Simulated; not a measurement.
**Molecular dynamics of C₄H₁₄OSi₂ (part 1 of 3)**

- system: C₄H₁₄OSi₂, SMILES C[SiH](C)O[SiH](C)C
- method: UKS PBE/def2-SVP

The geometry comes from this level: PBE0-D4/def2-TZVP. Figures and captions count atoms from 1; the log counts them from 0 in places.

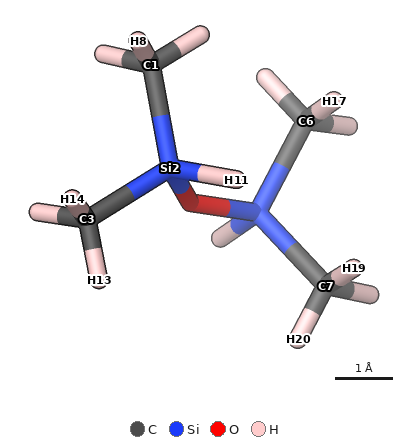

Figure 1. The structure as given in the input (stick view, seen at a tilt; atoms are numbered from 1 in the order of the input). Bond lengths as drawn: C–H 1.09 Å, C–Si 1.86 to 1.87 Å, H–Si 1.49 to 1.50 Å and O–Si 1.64 Å.

Results in brief:

- outcome: finished
- mean temperature over the second half: 291 K
- trajectory: 20 steps, 10 fs
- ensemble: nvt_nose_hoover
- temperature in the input: 500 K
- time step: 0.5 fs
- potential energy (last step): −22155.0420 eV
- SCF solution under orbital rotations (last step): stable
- largest force (length of the vector) (last step): 2.679 eV/Å
- dipole moment (last step): 0.89 D
- hardware: 2 CPU threads and a GPU, shared host
- wall time: 48 s (CPU time 59 s)
- peak memory: 0.87 GiB

Notes:

So short a trajectory is not equilibrated. The mean temperature stays far from the 500 K of the thermostat over the second half: the run isn't equilibrated.

The input:
```yaml
crystal:
  periodic: [false, false, false]
  atoms:
    - {symbol: C, position_ang: [0.409069, 0.944477, 2.300333]}
    - {symbol: Si, position_ang: [0.666879, -0.502351, 1.153759]}
    - {symbol: C, position_ang: [0.638836, -2.117577, 2.075824]}
    - {symbol: O, position_ang: [-0.517880, -0.535177, 0.020900]}
    - {symbol: Si, position_ang: [-1.011867, 0.111312, -1.403325]}
    - {symbol: C, position_ang: [-0.903820, 1.973005, -1.340517]}
    - {symbol: C, position_ang: [0.019342, -0.566500, -2.799617]}
    - {symbol: H, position_ang: [1.193265, 0.981628, 3.061630]}
    - {symbol: H, position_ang: [0.429053, 1.889642, 1.752230]}
    - {symbol: H, position_ang: [-0.554839, 0.869349, 2.810794]}
    - {symbol: H, position_ang: [1.984780, -0.343083, 0.466088]}
    - {symbol: H, position_ang: [-0.321564, -2.259389, 2.578424]}
    - {symbol: H, position_ang: [0.791192, -2.957503, 1.394118]}
    - {symbol: H, position_ang: [1.426822, -2.148341, 2.833162]}
    - {symbol: H, position_ang: [-2.432417, -0.296328, -1.587213]}
    - {symbol: H, position_ang: [-1.493228, 2.373461, -0.512032]}
    - {symbol: H, position_ang: [0.131116, 2.303761, -1.213743]}
    - {symbol: H, position_ang: [-1.283624, 2.414079, -2.266346]}
    - {symbol: H, position_ang: [1.070140, -0.287884, -2.680926]}
    - {symbol: H, position_ang: [-0.039781, -1.657001, -2.834727]}
    - {symbol: H, position_ang: [-0.326071, -0.178976, -3.762115]}
basis:
  gaussian: {orbitals: def2-SVP}
magnetization: {spin_polarized: true, initial_magnetization: 0}
hamiltonian: {xc: {name: PBE}}
md: {timestep: 0.5 fs, n_steps: 20, ensemble: nvt_nose_hoover, temperature: 500, initial_velocities: maxwell_boltzmann, seed: 252}
```

Command:
```bash
dft run in.yaml --threads 2 --pin off --events-out ev --progress --plain --max-ram 32768MiB --backend cuda --devices 0, --max-vram 18GiB
```

The program's output:
```
Functional definition: PBE
  name "PBE"
  cite "Perdew, Burke & Ernzerhof, Phys. Rev. Lett. 77, 3865 (1996) doi:10.1103/PhysRevLett.77.3865"
  parent pbe
  parameter kappa = 0.804
  parameter beta = 0.06672455060314922
  exchange = pbe_x(kappa = kappa, mu = beta*pi^2/3)
  correlation = pbe_c(beta = beta)
1979 factors; their error is unknown
mean field evaluation 1: about -22128.2381 eV, gradient 7.7e1 eV
mean field evaluation 2: about -22089.3943 eV, gradient 1.1e2 eV
mean field evaluation 4: about -22155.3510 eV, gradient 8.9e0 eV
mean field evaluation 8: about -22155.6783 eV, gradient 8.1e-2 eV
mean field evaluation 16: about -22155.5733 eV, gradient 1.6e-4 eV
mean field -22155.57326535 eV, -814.2022999145 hartree, gradient 6.2e-5 eV, S^2 0.000000; 0 other end points of the search recorded, 0 dependent functions left out
the calculation of the forces begins
reference -22155.57331526 eV, -814.2023017488 hartree; 37, 37 occupied and 139, 139 virtual orbitals, 1979 factors
md step     0: t =     0.00 fs  T =   500.0 K  F+E_penalty+E_count = -22155.57326535 eV  E_kin = 1.227970 eV  conserved = -22154.34529536 eV  (30 SCF iters)
these checks for a lower state are left out or cut short: starts, cluster_reference, orbital_swaps, neighbouring_geometries, increment
1979 factors; their error is unknown
mean field -22155.56630055 eV, -814.2020439630 hartree, gradient 1.8e-5 eV, S^2 0.000000; 0 other end points of the search recorded, 0 dependent functions left out
[... from here on the field's lines of each further geometry are left out, up to the last ...]
md step     1: t =     0.50 fs  T =   497.3 K  F+E_penalty+E_count = -22155.56630055 eV  E_kin = 1.221284 eV  conserved = -22154.34501695 eV  (32 SCF iters)
md step     2: t =     1.00 fs  T =   474.5 K  F+E_penalty+E_count = -22155.50907044 eV  E_kin = 1.165346 eV  conserved = -22154.34372514 eV  (31 SCF iters)
md step     3: t =     1.50 fs  T =   439.5 K  F+E_penalty+E_count = -22155.42136523 eV  E_kin = 1.079363 eV  conserved = -22154.34200684 eV  (31 SCF iters)
md step     4: t =     2.00 fs  T =   402.7 K  F+E_penalty+E_count = -22155.32955132 eV  E_kin = 0.988989 eV  conserved = -22154.34057658 eV  (33 SCF iters)
md step     5: t =     2.50 fs  T =   372.9 K  F+E_penalty+E_count = -22155.25575389 eV  E_kin = 0.915881 eV  conserved = -22154.33990502 eV  (32 SCF iters)
md step     6: t =     3.00 fs  T =   354.5 K  F+E_penalty+E_count = -22155.21060933 eV  E_kin = 0.870647 eV  conserved = -22154.34002212 eV  (32 SCF iters)
md step     7: t =     3.50 fs  T =   346.9 K  F+E_penalty+E_count = -22155.19254258 eV  E_kin = 0.852027 eV  conserved = -22154.34061498 eV  (32 SCF iters)
md step     8: t =     4.00 fs  T =   346.5 K  F+E_penalty+E_count = -22155.19225056 eV  E_kin = 0.851097 eV  conserved = -22154.34130538 eV  (32 SCF iters)
md step     9: t =     4.50 fs  T =   348.9 K  F+E_penalty+E_count = -22155.19842117 eV  E_kin = 0.856772 eV  conserved = -22154.34186608 eV  (32 SCF iters)
md step    10: t =     5.00 fs  T =   350.0 K  F+E_penalty+E_count = -22155.20142716 eV  E_kin = 0.859465 eV  conserved = -22154.34225808 eV  (32 SCF iters)
md step    11: t =     5.50 fs  T =   347.0 K  F+E_penalty+E_count = -22155.19430860 eV  E_kin = 0.852168 eV  conserved = -22154.34252764 eV  (32 SCF iters)
md step    12: t =     6.00 fs  T =   338.0 K  F+E_penalty+E_count = -22155.17241650 eV  E_kin = 0.830223 eV  conserved = -22154.34268298 eV  (32 SCF iters)
md step    13: t =     6.50 fs  T =   322.3 K  F+E_penalty+E_count = -22155.13348452 eV  E_kin = 0.791453 eV  conserved = -22154.34263390 eV  (32 SCF iters)
md step    14: t =     7.00 fs  T =   300.3 K  F+E_penalty+E_count = -22155.07898381 eV  E_kin = 0.737470 eV  conserved = -22154.34223524 eV  (32 SCF iters)
md step    15: t =     7.50 fs  T =   275.1 K  F+E_penalty+E_count = -22155.01612054 eV  E_kin = 0.675552 eV  conserved = -22154.34141436 eV  (33 SCF iters)
md step    16: t =     8.00 fs  T =   252.1 K  F+E_penalty+E_count = -22154.95856227 eV  E_kin = 0.619213 eV  conserved = -22154.34032371 eV  (33 SCF iters)
md step    17: t =     8.50 fs  T =   238.4 K  F+E_penalty+E_count = -22154.92373895 eV  E_kin = 0.585459 eV  conserved = -22154.33938880 eV  (34 SCF iters)
md step    18: t =     9.00 fs  T =   239.5 K  F+E_penalty+E_count = -22154.92619182 eV  E_kin = 0.588302 eV  conserved = -22154.33914576 eV  (33 SCF iters)
md step    19: t =     9.50 fs  T =   257.0 K  F+E_penalty+E_count = -22154.96953969 eV  E_kin = 0.631056 eV  conserved = -22154.33990809 eV  (33 SCF iters)
the calculation of the forces begins
reference -22155.04201083 eV, -814.1827766712 hartree; 37, 37 occupied and 139, 139 virtual orbitals, 1979 factors
1979 factors; their error is unknown
mean field evaluation 192: about -22155.0420 eV, gradient 3.7e-2 eV
mean field -22155.04196052 eV, -814.1827748224 hartree, gradient 2.6e-5 eV, S^2 0.000000; 1 other end points of the search recorded, 0 dependent functions left out
the calculation of the forces begins
reference -22155.04201083 eV, -814.1827766712 hartree; 37, 37 occupied and 139, 139 virtual orbitals, 1979 factors
md step    20: t =    10.00 fs  T =   285.9 K  F+E_penalty+E_count = -22155.04196052 eV  E_kin = 0.702083 eV  conserved = -22154.34150136 eV  (34 SCF iters)
```

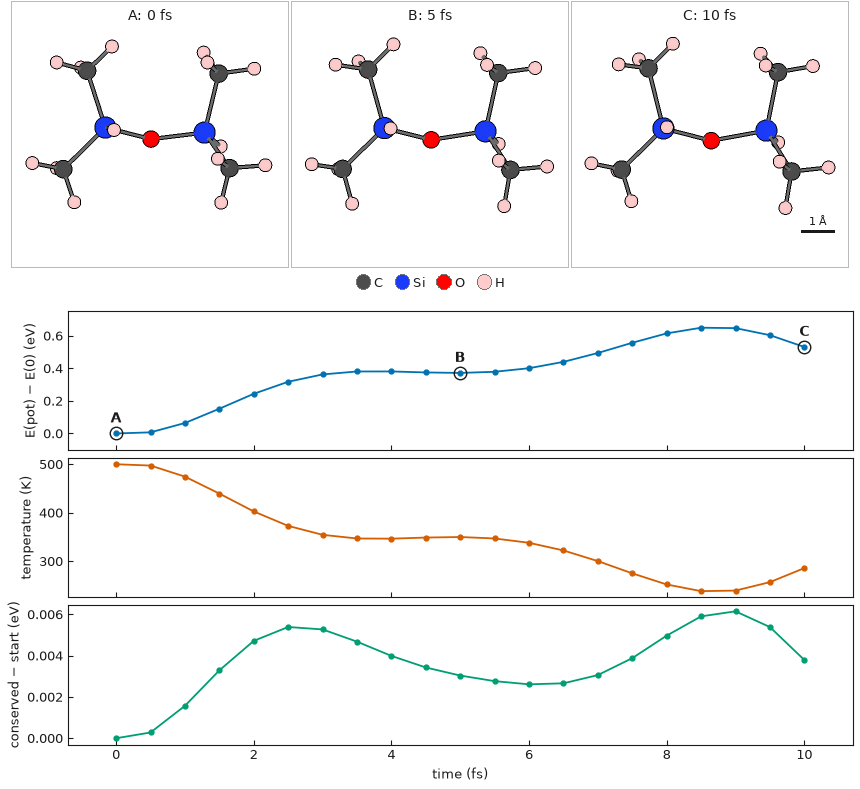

Figure 2. Frames of the molecular dynamics (ball-and-stick, seen at a tilt) above the curves, on which the letters mark them. The trajectory kept here has 21 frames over 10 fs. The temperature starts at 500 K, ranges from 238 to 500 K and averages 291 K over the second half. The potential energy ends 0.531 eV above its first value. The conserved quantity stays within 0.0061 eV. After an unweighted best fit of the last frame on the first, the root-mean-square displacement is 0.13 Å, and H10 has moved furthest (0.24 Å).

```
Total energy: -22155.04201083 eV, -814.1827766712 hartree
Atom 0 at     0.345291     1.017878     2.297464 Å, force     1.371684    -0.671269    -1.282758 eV/Å
Atom 1 at     0.703477    -0.543710     1.196145 Å, force    -1.072462     1.499659    -0.035676 eV/Å
Atom 2 at     0.639001    -2.146108     2.121289 Å, force     0.829242     0.982051    -0.156690 eV/Å
Atom 3 at    -0.465843    -0.574656    -0.017515 Å, force     0.157636     0.147660    -0.284348 eV/Å
Atom 4 at    -1.050457     0.178335    -1.428959 Å, force     0.232219    -2.664078    -0.156702 eV/Å
Atom 5 at    -0.934812     2.001984    -1.296544 Å, force     0.755324    -0.652742    -0.608512 eV/Å
Atom 6 at     0.021733    -0.647657    -2.890463 Å, force    -0.163641     0.800640    -0.237410 eV/Å
Atom 7 at     1.184309     0.945072     2.986057 Å, force     0.788915     0.361177     0.613587 eV/Å
Atom 8 at     0.430007     1.980213     1.748440 Å, force     0.140170    -0.173940    -0.097990 eV/Å
Atom 9 at    -0.505644     1.094090     2.930706 Å, force    -1.586337    -0.298521     0.668537 eV/Å
Atom 10 at     2.101351    -0.317757     0.671378 Å, force    -0.004749    -0.055159    -0.136568 eV/Å
Atom 11 at    -0.328515    -2.323042     2.533485 Å, force    -1.198421    -0.286387     0.770354 eV/Å
Atom 12 at     0.896692    -2.944423     1.464858 Å, force     0.144435    -1.205609    -1.148717 eV/Å
Atom 13 at     1.441726    -2.163637     2.855340 Å, force     0.254156     0.092920     0.843935 eV/Å
Atom 14 at    -2.535317    -0.218791    -1.440563 Å, force     0.462110     0.058378    -0.283228 eV/Å
Atom 15 at    -1.485584     2.309898    -0.431227 Å, force    -0.631207     0.623622     0.894822 eV/Å
Atom 16 at     0.124879     2.198290    -1.186494 Å, force     0.844062     0.511193     0.310547 eV/Å
Atom 17 at    -1.244079     2.477972    -2.213696 Å, force    -0.542770     0.609597    -0.693816 eV/Å
Atom 18 at     1.110355    -0.352856    -2.772260 Å, force    -0.657653    -0.123839     0.061636 eV/Å
Atom 19 at     0.010589    -1.769915    -3.026300 Å, force    -0.278104     0.664831     0.468432 eV/Å
Atom 20 at    -0.297577    -0.213065    -3.886422 Å, force     0.155389    -0.220182     0.490564 eV/Å
Dipole moment:     0.121240     0.141338    -0.001074 e Å
```

Trajectory as extended XYZ (Å, eV, eV/Å), 21 frames, from step=0 to step=20:
```
21
Properties=species:S:1:pos:R:3:forces:R:3 step=0 time_fs=0.0 energy=-22155.57326 temperature=500.0
C     0.4091    0.9445    2.3003    0.0379  -0.1475  -0.0865
Si    0.6669   -0.5024    1.1538    0.7191  -0.0174   0.6249
C     0.6388   -2.1176    2.0758    0.0172   0.1708  -0.0707
O    -0.5179   -0.5352    0.0209   -0.5221  -0.5082   0.2227
Si   -1.0119    0.1113   -1.4033   -0.3843   0.3175  -0.8128
C    -0.9038    1.9730   -1.3405   -0.0201  -0.1719  -0.0279
C     0.0193   -0.5665   -2.7996   -0.1028   0.0717   0.1136
H     1.1933    0.9816    3.0616    0.3865   0.0304   0.3842
H     0.4291    1.8896    1.7522    0.0091   0.4799  -0.2634
H    -0.5548    0.8693    2.8108   -0.4806  -0.0293   0.2590
H     1.9848   -0.3431    0.4661    0.3068   0.0314  -0.1388
H    -0.3216   -2.2594    2.5784   -0.4762  -0.0798   0.2508
H     0.7912   -2.9575    1.3941    0.0731  -0.4277  -0.3359
H     1.4268   -2.1483    2.8332    0.3897  -0.0262   0.3780
H    -2.4324   -0.2963   -1.5872   -0.3114  -0.0840  -0.0545
H    -1.4932    2.3735   -0.5120   -0.2940   0.2118   0.4127
H     0.1311    2.3038   -1.2137    0.5094   0.1732   0.0616
H    -1.2836    2.4141   -2.2663   -0.1902   0.2361  -0.4554
H     1.0701   -0.2879   -2.6809    0.5212   0.1320   0.0494
H    -0.0398   -1.6570   -2.8347   -0.0241  -0.5464  -0.0241
H    -0.3261   -0.1790   -3.7621   -0.1642   0.1835  -0.4869
21
Properties=species:S:1:pos:R:3:forces:R:3 step=1 time_fs=0.5 energy=-22155.56630 temperature=497.3
C     0.4064    0.9491    2.2979   -0.2161  -0.4878   0.5100
Si    0.6684   -0.5050    1.1558    0.6911   0.1054   0.5323
C     0.6386   -2.1168    2.0782   -0.1535  -0.3123  -0.1365
O    -0.5149   -0.5368    0.0190   -0.4793  -0.4774   0.1923
Si   -1.0139    0.1155   -1.4041   -0.2256   0.1109  -0.8154
C    -0.9060    1.9732   -1.3380   -0.0523   0.0872   0.0304
C     0.0204   -0.5717   -2.8048   -0.4385   0.4142   0.4845
H     1.1965    0.9717    3.0656    0.2144   0.0788   0.1750
H     0.4240    1.8879    1.7550    0.0609   0.7295  -0.3947
H    -0.5643    0.8859    2.8304   -0.0447  -0.0471  -0.0223
H     1.9963   -0.3404    0.4745    0.2054   0.0166  -0.0916
H    -0.3384   -2.2618    2.5774   -0.0352  -0.0471   0.0816
H     0.8059   -2.9697    1.3922   -0.0569  -0.0405  -0.0639
H     1.4374   -2.1525    2.8285    0.2500   0.0059   0.3748
H    -2.4323   -0.2907   -1.5760   -0.3750  -0.1033  -0.0805
H    -1.5006    2.3679   -0.4957   -0.0705   0.1251   0.0886
H     0.1379    2.2959   -1.2181    0.3238   0.1457   0.0964
H    -1.2774    2.4172   -2.2737   -0.1673   0.1654  -0.2263
H     1.0590   -0.2966   -2.6885    0.9647   0.2757   0.1190
H    -0.0322   -1.6469   -2.8494   -0.0916  -1.1005   0.0041
H    -0.3206   -0.1866   -3.7565   -0.3037   0.3556  -0.8577
```

Hardware used: one NVIDIA H100 GPU, with 2 threads of AMD EPYC 7R13. The machine and GPU were shared, and the program was a development build.
